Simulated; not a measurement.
# C2H5NSi: one molecule under many settings, part 2 of 2

Gaussian basis; the settings change from run to run. The steps go on from the part before.

## (9) B97M-V/def2-mTZVPP

This run has relativity set to none, high accuracy.

File in.yaml:

```yaml
crystal:
  periodic: [false, false, false]
  atoms:
    - {symbol: N, position_ang: [2.689338, -0.416070, -0.144813]}
    - {symbol: C, position_ang: [1.651051, 0.061984, -0.277310]}
    - {symbol: C, position_ang: [0.327894, 0.622170, -0.417314]}
    - {symbol: Si, position_ang: [-0.988878, -0.467437, 0.414101]}
    - {symbol: H, position_ang: [0.086328, 0.730778, -1.478460]}
    - {symbol: H, position_ang: [0.303102, 1.619858, 0.030104]}
    - {symbol: H, position_ang: [-2.305470, 0.189493, 0.215803]}
    - {symbol: H, position_ang: [-0.986778, -1.806847, -0.220019]}
    - {symbol: H, position_ang: [-0.688088, -0.580127, 1.860808]}
basis:
  gaussian: {orbitals: def2-mTZVPP}
hamiltonian: {xc: {name: B97M-V}, pseudopotentials: {relativity: none}}
accuracy: high
```

Command:

```sh
$ dft run in.yaml --threads 2 --pin off --events-out ev --progress --plain --max-ram 4352MiB
```

Output:

```text
Functional definition: B97M-V
  name "B97M-V"
  cite "Mardirossian & Head-Gordon, J. Chem. Phys. 142, 074111 (2015) doi:10.1063/1.4907719"
  cite "Becke, J. Chem. Phys. 107, 8554 (1997) doi:10.1063/1.475007"
  cite "Vydrov & Van Voorhis, J. Chem. Phys. 133, 244103 (2010) doi:10.1063/1.3521275"
  # Of w^i u^j: cxij and so on, Table III.
  parameter cx00 = 1.000
  parameter cx01 = 1.308
  parameter cx02 = 1.901
  parameter cx10 = 0.416
  parameter cx11 = 3.070
  parameter css00 = 1.000
  parameter css02 = -1.855
  parameter css10 = -5.668
  parameter css32 = -20.497
  parameter css42 = -20.364
  parameter cos00 = 1.000
  parameter cos01 = 1.573
  parameter cos03 = -6.298
  parameter cos10 = 2.535
  parameter cos32 = -6.427
  parameter b = 6.0
  parameter c = 0.01
  gx(w, u) = cx00 + cx01*u + cx02*u^2 + (cx10 + cx11*u)*w
  gss(w, u) = css00 + css02*u^2 + css10*w + (css32*w^3 + css42*w^4)*u^2
  gos(w, u) = cos00 + cos01*u + cos03*u^3 + cos10*w + cos32*w^3*u^2
  exchange = spin_sum(e_x_unif_s*gx(b97_w, b97_u_x))
  correlation = spin_sum(e_c_pw_mod_same_spin*gss(b97_w, b97_u_same))
      + integral(e_c_pw_mod_opposite_spin*gos(b97_w_opposite, b97_u_opposite)) + vv10(b, c)
2365 factors; integrals over basis functions are off by at most 5.4e-9 eV
mean field evaluation 1: about -11515.2872 eV, gradient 5.2e1 eV
mean field evaluation 2: about -11508.4397 eV, gradient 7.1e1 eV
mean field evaluation 4: about -11521.5360 eV, gradient 4.0e0 eV
mean field evaluation 8: about -11521.5836 eV, gradient 8.1e-2 eV
mean field evaluation 16: about -11521.5836 eV, gradient 7.3e-6 eV
mean field -11521.58358294 eV, -423.4103870630 hartree, gradient 3.4e-8 eV, S^2 0.000000; 0 other end points of the search recorded, 0 dependent functions left out
reference -11521.58358919 eV, -423.4103872929 hartree; 19, 19 occupied and 95, 95 virtual orbitals, 2365 factors
Total energy: -11521.58358919 eV, -423.4103872929 hartree
```

Run time: 20 s. Hardware: 2 threads of AMD EPYC 7B13, shared host; peak memory 0.57 GiB.

## (10) HF/def2-SVPD

Set apart from the defaults: the search for lower states set to full.

Changes to in.yaml since step 9:

```diff
@@ -13,4 +13,5 @@
 basis:
-  gaussian: {orbitals: def2-mTZVPP}
-hamiltonian: {xc: {name: B97M-V}, pseudopotentials: {relativity: none}}
-accuracy: high
+  gaussian: {orbitals: def2-SVPD}
+hamiltonian: {xc: {name: HF}}
+scf: {lower_state_search: full}
+output: {forces: true}
```

The command is unchanged.

Output:

```text
Functional definition: HF
  name "HF"
  cite "Fock, Z. Phys. 61, 126 (1930) doi:10.1007/BF01340294"
  parent pbe
  exchange = exact_x
  correlation = 0
1227 factors; integrals over basis functions are off by at most 1.0e-3 eV
mean field evaluation 1: about -11475.2446 eV, gradient 3.2e1 eV
mean field evaluation 2: about -11475.6095 eV, gradient 3.2e1 eV
mean field evaluation 4: about -11478.6341 eV, gradient 4.3e0 eV
mean field evaluation 8: about -11478.7167 eV, gradient 2.8e-1 eV
mean field -11478.71714911 eV, -421.8350746760 hartree, gradient 1.7e-5 eV, S^2 0.000000; 0 other end points of the search recorded, 0 dependent functions left out
the calculation of the forces begins
reference -11478.71714911 eV, -421.8350746760 hartree; 19, 19 occupied and 105, 105 virtual orbitals, 1227 factors
Total energy: -11478.71714911 eV, -421.8350746760 hartree
Atom 0 at     2.689338    -0.416070    -0.144813 Å, force    -2.145987     0.986716    -0.272975 eV/Å
Atom 1 at     1.651051     0.061984    -0.277310 Å, force     2.836076    -1.172958     0.283569 eV/Å
Atom 2 at     0.327894     0.622170    -0.417314 Å, force    -0.530761     0.422154    -0.172397 eV/Å
Atom 3 at    -0.988878    -0.467437     0.414101 Å, force    -0.297191    -0.179941     0.148559 eV/Å
Atom 4 at     0.086328     0.730778    -1.478460 Å, force     0.061819    -0.005371     0.075361 eV/Å
Atom 5 at     0.303102     1.619858     0.030104 Å, force     0.044868    -0.075145    -0.043232 eV/Å
Atom 6 at    -2.305470     0.189493     0.215803 Å, force     0.064692    -0.039479     0.014045 eV/Å
Atom 7 at    -0.986778    -1.806847    -0.220019 Å, force    -0.008975     0.064112     0.038044 eV/Å
Atom 8 at    -0.688088    -0.580127     1.860808 Å, force    -0.024541    -0.000088    -0.070973 eV/Å
Dipole moment:    -0.803904     0.347210    -0.089079 e Å
```

It took 1.4 s on 2 threads of AMD EPYC 7B13, shared host.

Largest force 3.082 eV/Å, dipole 4.23 D.

## (11) All runs side by side

| level | charge | multiplicity | geometry | functions | energy (eV) | time |
| --- | --- | --- | --- | --- | --- | --- |
| B97M-V/aug-cc-pVDZ | 0 | 1 | relaxed | 141 | -11520.573 | 7 s |
| PBEsol/cc-pVTZ-DK | 0 | 3 | shaken | 194 | -11497.055 | 23 s |
| wPBEh/def2-SVPD | 0 | 1 | relaxed | 124 | -11510.446 | 1.4 s |
| HSE06/ANO-RCC-VTZP | 0 | 1 | scaled | 194 | -11532.502 | 4.8 s |
| rPW86-PBE/6-31++G** | 0 | 3 | relaxed | 110 | -11532.238 | 37 s |
| B97/def2-TZVP | 0 | 1 | relaxed | 160 | -11521.868 | 2.8 s |
| CAM-B3LYP/6-31G* | 0 | 1 | relaxed | 74 | -11520.206 | 2.1 s |
| B97M-V/def2-mTZVPP | 0 | 1 | relaxed | 114 | -11521.584 | 20 s |
| HF/def2-SVPD | 0 | 1 | relaxed | 124 | -11478.717 | 1.4 s |

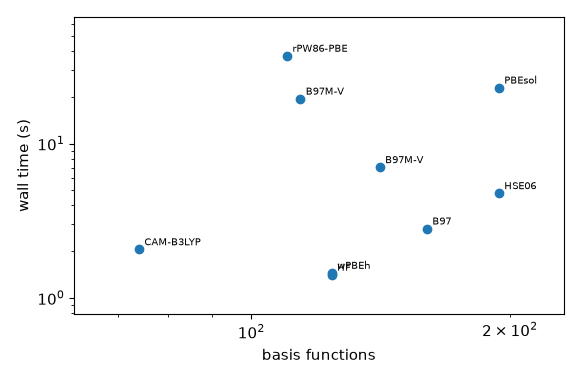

Wall time against the number of basis functions (shared host).

## (12) What came out

The summary covers parts 1 to 2.

```
                                         quantity                      value
                                             runs                          9
                                         quickest        HF/def2-SVPD, 1.4 s
                                          slowest  rPW86-PBE/6-31++G**, 37 s
spread of total energies, same state and geometry                    43.2 eV
                  dipole, same state and geometry             3.87 to 4.23 D
```

In words: Run time spans a factor of 26, from HF/def2-SVPD to rPW86-PBE/6-31++G**. The jobs differ in tasks and options as well as level. The totals spread over 43 eV; they can't be compared across methods or bases. At the PBE0-D4/def2-TZVP geometry and in the same state, runs without warnings or point charges leave forces up to 3.08 eV/Å (HF/def2-SVPD). At that geometry and state the dipole changes by 9 % between the lowest and highest value.
